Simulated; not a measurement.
# Neighbours in TiAu, shell by shell

TiAu, cubic, space group Pm3̄m (No. 221), with a = 3.223 Å. The picture shows the structure after relaxing cell and atoms with PBEsol.

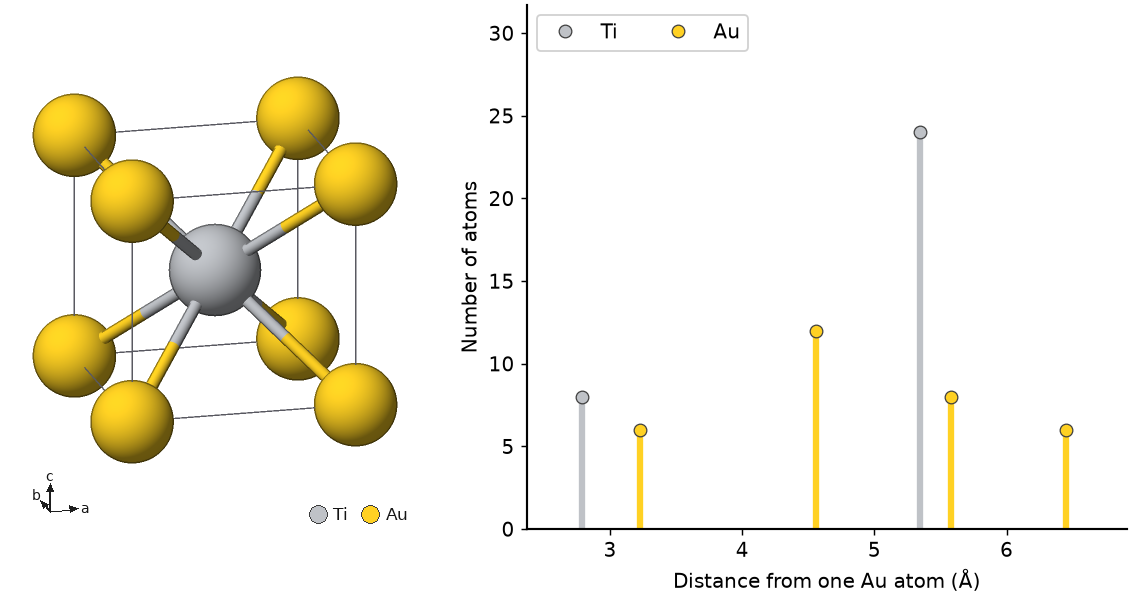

Counting outward from one Au, the atoms come in shells: 8 Ti at 2.79 Å, 6 Au at 3.22 Å, 12 Au at 4.56 Å and 24 Ti at 5.35 Å. These are the distances at which a pair distribution function of the crystal peaks. The nearest other Au atoms lie 3.22 Å away, 1.15 times as far as the first shell.

| distance (Å) | element | atoms |
| --- | --- | --- |
| 2.792 | Ti | 8 |
| 3.223 | Au | 6 |
| 4.559 | Au | 12 |
| 5.345 | Ti | 24 |
| 5.583 | Au | 8 |
| 6.447 | Au | 6 |

The run (cell relaxation, PBEsol, spin-polarised, TiAu, 2 atoms, k-mesh 14×14×14, cutoff 420 eV) took 28 s on 4 threads of Intel Xeon Platinum 8259CL at 2.50GHz (Skylake/Cascade Lake), shared host.
